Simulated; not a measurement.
**Ta4O: altered inputs and their outcomes**

This session on Ta4O sets out to alter the input in ways that users do by mistake, and trace each outcome to its cause.

Program: an electronic-structure code. Level of theory: DFT PBE, scalar-relativistic, plane waves, PAW. These are calculated values, not measurements.

1 further run of the same task is left out (set aside as unsound or not needed).

## Step 1: The starting structure

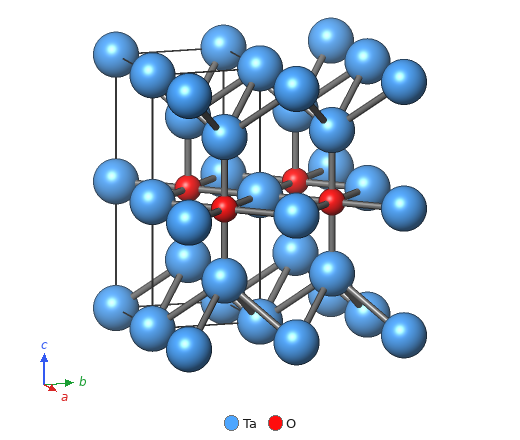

Start, viewed slightly off an axis; tantalum blue, oxygen red. 2×2×1 cells are drawn. Atoms on the faces are drawn again on the opposite ones.

As a file:

```cif
data_structure
_symmetry_space_group_name_H-M 'P 1'
_symmetry_Int_Tables_number 1
_cell_length_a 3.2575
_cell_length_b 3.2575
_cell_length_c 7.4093
_cell_angle_alpha 90.000
_cell_angle_beta 90.000
_cell_angle_gamma 90.000
_cell_volume 78.62
loop_
_atom_site_label
_atom_site_type_symbol
_atom_site_fract_x
_atom_site_fract_y
_atom_site_fract_z
_atom_site_occupancy
Ta1 Ta 0.00000 0.00000 0.50000 1
Ta2 Ta 0.50000 0.50000 0.78316 1
Ta3 Ta 0.50000 0.50000 0.21684 1
Ta4 Ta 0.00000 0.00000 0.00000 1
O1 O 0.50000 0.50000 0.50000 1
```

The structure comes from the Materials Project (structure only); it is used as listed.

## Step 2: The base run, which the others are set against

The input, input.yaml:

```yaml
crystal:
  lattice:
    - [3.257497, 0.0, 0.0]
    - [0.0, 3.257497, 0.0]
    - [0.0, 0.0, 7.409341]
  atoms:
    - { symbol: Ta, position: [0.0, 0.0, 0.5] }
    - { symbol: Ta, position: [0.5, 0.5, 0.783158] }
    - { symbol: Ta, position: [0.5, 0.5, 0.216842] }
    - { symbol: Ta, position: [0.0, 0.0, 0.0] }
    - { symbol: O, position: [0.5, 0.5, 0.5] }
basis:
  ecutwfc: 420
kpoints:
  mp_grid: { grid: [12, 12, 6] }
hamiltonian:
  xc: pbe
scf:
  occupations: { method: gaussian, width: 0.1 }
output:
  forces: true
  stress: true
  eigenvalues: true
  populations: true
  write_density: true
  write_potential: true
  elf: true
  volumetric_format: npy
```

It was run beforehand and gave: -8059.3651 eV/atom at zero smearing, pressure -0.83 GPa, largest force 0.057 eV/Å, no gap on the mesh, in 8 SCF cycles and 32 s.

The trials below also drop the population analysis, and some take a cap on SCF cycles, a coarser mesh or a wider smearing so that they end quickly.

## Step 3: Trial 1: an altered input

The input, input.yaml:

```yaml
crystal:
  lattice:
    - [3.257497, 0.0, 0.0]
    - [0.0, 3.257497, 0.0]
    - [0.0, 0.0, 7.409341]
  atoms:
    - { symbol: Ta, position: [-0.0431069379, 0.0532490306, 0.499716278] }
    - { symbol: Ta, position: [0.4864811606, 0.5229431957, 0.7463814684] }
    - { symbol: Ta, position: [0.5029277173, 0.4542939758, 0.2198485165] }
    - { symbol: Ta, position: [-0.0690684858, -0.0513193979, 0.0028443373] }
    - { symbol: O, position: [0.5037087513, 0.4583335547, 0.464647465] }
basis:
  ecutwfc: 420
kpoints:
  mp_grid: { grid: [6, 6, 4] }
hamiltonian:
  xc: pbe
scf:
  occupations: { method: gaussian, width: 0.1 }
output:
  forces: true
  stress: true
  eigenvalues: true
relax:
  adjacent_minimum: "off"
  f_tol: 0.005
  max_steps: 2
  cell: { stress_tol: 0.05 }
```

Command:

```
$ dft run input.yaml --threads 1 --pin off --max-ram 2560MiB --backend cpu --events-out ev --progress --plain --runs-dir out
```

Standard output:

```text
Warning: RAYON_NUM_THREADS=1 ignored (pool sized by the plan → 1); use --threads N
Engine: dft, x86_64-unknown-linux-gnu
Pseudopotentials: kind: paw
Pseudopotential: Ta, paw, valence charge 13, recommended cutoff 420 eV (normal), Ta.paw
Pseudopotential: O, paw, valence charge 6, recommended cutoff 420 eV (normal), O.paw
Functional definition: PBE
  parameter kappa = 0.804
  parameter beta = 0.06672455060314922
  exchange = pbe_x(kappa = kappa, mu = beta*pi^2/3)
  correlation = pbe_c(beta = beta)
Crystal: 5 atoms, lattice volume = 78.623 Å³
Basis set: ecut = 420 eV, 1569 PW (Γ), exchange–correlation on 48×48×100 points (8 copies of the dense FFT grid, shifted against one another)
Bands: 35, of which v1, the nominal top of the filled ones, is band 29 counted from 1 (28 counted from 0)
Symmetry: 1 space group operations
Space group: P1 (ITA 1), of the structure as read, at distance tolerance 4.3e-5 Å
k-points: 76 of 144 (time reversal used)
Non-local potential: Ta, projectors of the file, l = 0: 3, l = 1: 2, l = 2: 2, l = 3: 1
Non-local potential: O, projectors of the file, l = 0: 2, l = 1: 2, l = 2: 1
PAW form: soft (Blöchl's): semilocal exchange-correlation on the pseudo side does not see the compensation charge
PAW one-centre angular grid: Ta, 590 points (default); XC on 64 Gauss nodes
PAW one-centre angular grid: O, 110 points (default); XC on 64 Gauss nodes
Initial density: superposition of atomic densities (neutral atoms: chi_scale 0, normalization atom), corrected by the library's trained network
Initial wavefunctions: pseudopotential atomic-orbital guess
Functional: x = pbe(κ = 0.804, μ = 0.2195149727645171), c = pbe(β = 0.06672455060314922)
SCF iter   1: F=—  HF=-40295.096646 eV  |F-HF|=—  |Δ(HF+E_count)|=         —  Δρ=9.10e-3  dr2=1.32e-1  ethr=1.77e-3  ⟨swp⟩=4.4  Hψ=10599  notcnv=0
preconditioner: auto → Kerker (q_TF=auto, 2.593 Å⁻¹)  [metal: Δε(μ)=0.020 eV  Ē_g=5.589 eV  σ=0.100 eV  W_gap=0.11  n_scr=26 (ndim 8)  ℏωp=20.5 eV  f_vac=0.000  D(μ)=2.26/eV (n_scr^D=16)]
SCF iter   2: F=—  HF=-40295.084238 eV  |F-HF|=—  |Δ(HF+E_count)|=   1.24e-2  Δρ=4.21e-3  dr2=2.10e-2  ethr=2.27e-4  ⟨swp⟩=1.3  Hψ=3292  notcnv=0  defer=2
SCF iter   3: F=—  HF=-40295.081451 eV  |F-HF|=—  |Δ(HF+E_count)|=   2.79e-3  Δρ=1.91e-3  dr2=5.59e-3  ethr=3.63e-5  ⟨swp⟩=1.0  Hψ=2582  notcnv=0  defer=2
SCF iter   4: F=—  HF=-40295.080576 eV  |F-HF|=—  |Δ(HF+E_count)|=   8.74e-4  Δρ=4.29e-4  dr2=2.15e-4  ethr=9.64e-6  ⟨swp⟩=2.0  Hψ=3477  notcnv=0  defer=2
SCF iter   5: F=—  HF=-40295.080549 eV  |F-HF|=—  |Δ(HF+E_count)|=   2.77e-5  Δρ=1.75e-4  dr2=1.93e-5  ethr=3.71e-7  ⟨swp⟩=2.0  Hψ=3523  notcnv=0  defer=2
SCF iter   6: F=—  HF=-40295.080660 eV  |F-HF|=—  |Δ(HF+E_count)|=   1.11e-4  Δρ=3.32e-5  dr2=1.63e-6  ethr=3.33e-8  ⟨swp⟩=2.0  Hψ=4359  notcnv=0  defer=2
SCF iter   7: F=—  HF=-40295.080660 eV  |F-HF|=—  |Δ(HF+E_count)|=   6.12e-8  Δρ=9.13e-6  dr2=1.39e-7  ethr=2.81e-9  ⟨swp⟩=2.0  Hψ=3028  notcnv=0  defer=2
SCF iter   8: F=-40295.080660 eV  HF=-40295.080660 eV  |F-HF|=1.47e-8  |Δ(HF+E_count)|=   1.59e-8  Δρ=3.62e-6  dr2=1.82e-8  ethr=1.72e-10  ⟨swp⟩=9.4  Hψ=9844  notcnv=0
SCF 1 converged in 8 iterations: F = -40295.080660 eV  dr2 = 1.82e-8
relax step   1: F+E_penalty+E_count = -40295.08065991 eV  Δ(F+E_penalty+E_count) = +0.000e0 eV  max|allowed force component| = 5.702e0 eV/Å  Δτ_max = 0.0000 Å  P = +13.674 GPa  Ω = 78.623 Å³  (8 SCF iters, dr2 threshold 1.00e-7 eV, accepted)
Crystal: 5 atoms, lattice volume = 79.668 Å³
Basis set: ecut = 420 eV, 1603 PW (Γ), exchange–correlation on 48×48×100 points (8 copies of the dense FFT grid, shifted against one another)
Initial density: handed on by an earlier stage of this run
Initial wavefunctions: those handed on with the density
SCF iter   1: F=—  HF=-40296.663212 eV  |F-HF|=—  |Δ(HF+E_count)|=         —  Δρ=2.70e-2  dr2=2.47e0  ethr=3.10e-3  ⟨swp⟩=8.9  Hψ=11484  notcnv=0
preconditioner: auto → Kerker (q_TF=auto, 2.588 Å⁻¹)  [metal: Δε(μ)=0.016 eV  Ē_g=5.498 eV  σ=0.100 eV  W_gap=0.09  n_scr=26 (ndim 8)  ℏωp=20.4 eV  f_vac=0.000  D(μ)=3.57/eV (n_scr^D=36)]
SCF iter   2: F=—  HF=-40296.507595 eV  |F-HF|=—  |Δ(HF+E_count)|=   1.56e-1  Δρ=1.47e-2  dr2=7.91e-1  ethr=3.10e-3  ⟨swp⟩=1.0  Hψ=3268  notcnv=0
SCF iter   3: F=—  HF=-40296.423632 eV  |F-HF|=—  |Δ(HF+E_count)|=   8.40e-2  Δρ=2.14e-3  dr2=1.11e-2  ethr=1.36e-3  ⟨swp⟩=2.1  Hψ=3271  notcnv=0  defer=32
SCF iter   4: F=—  HF=-40296.421526 eV  |F-HF|=—  |Δ(HF+E_count)|=   2.11e-3  Δρ=7.70e-4  dr2=3.73e-4  ethr=1.92e-5  ⟨swp⟩=2.1  Hψ=3963  notcnv=0  defer=72
SCF iter   5: F=—  HF=-40296.421454 eV  |F-HF|=—  |Δ(HF+E_count)|=   7.19e-5  Δρ=1.78e-4  dr2=3.73e-5  ethr=6.43e-7  ⟨swp⟩=2.0  Hψ=3610  notcnv=0  defer=72
SCF iter   6: F=—  HF=-40296.421715 eV  |F-HF|=—  |Δ(HF+E_count)|=   2.60e-4  Δρ=5.23e-5  dr2=1.27e-6  ethr=6.43e-8  ⟨swp⟩=2.0  Hψ=3566  notcnv=0  defer=72
SCF iter   7: F=—  HF=-40296.421716 eV  |F-HF|=—  |Δ(HF+E_count)|=   1.21e-6  Δρ=8.29e-6  dr2=4.32e-8  ethr=2.20e-9  ⟨swp⟩=2.0  Hψ=3559  notcnv=0  defer=72
SCF iter   8: F=—  HF=-40296.421716 eV  |F-HF|=—  |Δ(HF+E_count)|=  1.60e-10  Δρ=1.42e-6  dr2=1.69e-9  ethr=7.45e-11  ⟨swp⟩=2.1  Hψ=3730  notcnv=0  defer=72
SCF iter   9: F=—  HF=-40296.421716 eV  |F-HF|=—  |Δ(HF+E_count)|=  4.37e-11  Δρ=2.86e-7  dr2=8.22e-11  ethr=2.91e-12  ⟨swp⟩=2.2  Hψ=3955  notcnv=0  defer=72
SCF iter  10: F=-40296.421716 eV  HF=-40296.421716 eV  |F-HF|=1.46e-11  |Δ(HF+E_count)|=  7.28e-12  Δρ=5.41e-8  dr2=3.15e-12  ethr=1.00e-12  ⟨swp⟩=10.1  Hψ=9929  notcnv=0
SCF 2 converged in 10 iterations: F = -40296.421716 eV  dr2 = 3.15e-12
relax step   2: F+E_penalty+E_count = -40296.42171588 eV  Δ(F+E_penalty+E_count) = -1.341e0 eV  max|allowed force component| = 2.413e0 eV/Å  Δτ_max = 0.1948 Å  P = +1.085 GPa  Ω = 79.668 Å³  energy of the carried Pulay correction = -1.271e-3 eV  (10 SCF iters, accepted)
Step failed. What follows is not a result of the run: it is the report of the last solve that finished, which converged after 10 SCF iterations.
Free energy (F): -40296.421716 eV
Harris-Foulkes:  -40296.421716 eV  (|F-HF|=1.46e-11)
Internal energy: -40296.409995 eV  (E = F + TS)
E sigma→0 (E₀):  -40296.415855 eV
Entropy (-TS):   -0.011721 eV (-2.344 meV/atom)
Fermi energy:    18.441549 eV
--- Per-component energies (eV) ---
  E_band       = -432.518848
  E_kinetic    = 1640.847687
  E_local      = -2597.644744  (includes V_loc(G=0)·N_el)
  E_nonlocal   = 106.261836
  E_hartree    = 907.975966
  E_xc         = -947.270923
  E_vxc        = -909.989939  (∫ρ·V_xc dr)
  E_paw        = -33744.849439  (= ΣΔE_a)
  E_vpaw       = -487.948742  (= ΣTr[D̂ρ^β])
  E_aug_tail   = 0.003111  (compensation charges beyond the density's cutoff)
  E_ewald      = -5661.733490
  E_smearing   = -0.011721  (= −TS)
  E_closure    = -0.000000  (closes the sum)
  Σ components = -40296.421716   (vs F -40296.421716, Δ=0.00e0)
--- Forces (eV/Å), atoms counted from 1 ---
  atom   1  Ta     0.29019079    -1.13203218    -0.28611089
  atom   2  Ta     0.27372523    -0.34477425     0.41200661
  atom   3  Ta     0.10872539     0.47994755    -2.40553765
  atom   4  Ta    -0.38977844     0.47447646    -0.13360207
  atom   5  O     -0.28286313     0.52238262     2.41328158
  max |Σ_I F_I| component: 3.76e-5 eV/Å
--- Stress (GPa, compression-positive) ---
        0.322743      -2.033578       0.665266
       -2.033578      -1.048534       0.393977
        0.665266       0.393977       3.399519
  P = ⅓ Tr σ = 0.8912 GPa (8.912 kbar)
--- Band table (eV; the first three rows and the last of 76) ---
  k-point 0: bands = ["-50.2498", "-49.4017", "-49.2334", "-48.6871", "-16.8909", "-16.8633", "-16.6038", "-16.2517", "-15.9737", "-15.8495", "-15.8355", "-15.6570", "-15.6419", "-15.2405", "-14.9754", "-14.9735", "-3.6934", "10.0257", "10.9387", "11.0877", "11.1959", "14.0482", "14.3549", "14.6691", "16.3957", "16.9361", "17.9393", "18.0421", "18.3880", "19.2039", "19.4446", "19.5021", "19.8631", "20.0852", "20.4942"]
  k-point 1: bands = ["-50.2498", "-49.4018", "-49.2334", "-48.6871", "-16.8907", "-16.8631", "-16.6082", "-16.2521", "-15.9575", "-15.8537", "-15.8388", "-15.6531", "-15.6393", "-15.2519", "-14.9759", "-14.9741", "-3.6853", "9.7454", "10.9498", "11.1464", "11.5717", "13.4275", "14.7633", "14.8081", "15.7976", "17.6162", "17.9326", "18.1260", "18.4898", "19.1558", "19.2294", "19.4580", "20.0932", "20.3167", "20.5407"]
  k-point 2: bands = ["-50.2498", "-49.4018", "-49.2333", "-48.6871", "-16.8904", "-16.8629", "-16.6123", "-16.2524", "-15.9403", "-15.8581", "-15.8424", "-15.6493", "-15.6367", "-15.2636", "-14.9764", "-14.9747", "-3.6772", "9.5452", "10.9533", "11.1518", "12.1775", "12.7359", "15.0494", "15.0718", "15.2918", "17.9153", "18.0823", "18.2080", "18.6091", "19.0730", "19.1115", "19.6493", "19.8125", "20.1428", "20.8729"]
  k-point 75: bands = ["-50.2305", "-49.3816", "-49.2127", "-48.6790", "-17.1525", "-17.0768", "-16.4553", "-16.2193", "-16.1395", "-16.1072", "-15.9001", "-15.8433", "-15.8330", "-15.3326", "-15.0791", "-15.0747", "-3.4393", "10.0688", "10.4432", "10.5199", "14.8271", "15.1394", "15.3481", "15.4144", "16.0325", "16.7412", "16.7649", "18.4596", "18.5185", "19.2233", "20.2095", "21.0504", "21.7012", "22.1785", "22.7919"]
End of that report.
Error: variable-cell relaxation did not converge after 2 steps: max|allowed force component| = 2.41e0 eV/Å (threshold 5.0e-3), largest principal stress residual = 3.73e0 GPa on the free part of the cell (threshold 5.0e-2). Raise `relax.max_steps` over both its present limit and 2, loosen the thresholds, or start from a cell closer to the target (`relax.cell.p_target` or `relax.cell.sigma_target`). Where this run's directory can be resumed (`checkpoint.write`), a resume goes on for up to `relax.max_steps` more
```

Wall time 55 s (1 thread of AMD EPYC 7R43 (Zen 3), shared host); peak memory 0.47 GiB.

**Diagnosis.** The run did not converge. The fault is a relaxation cut at too few steps. Forces or stress still stood over their tolerances at the last step allowed. The cure is more steps.

(Continued in part 2 of 2.)
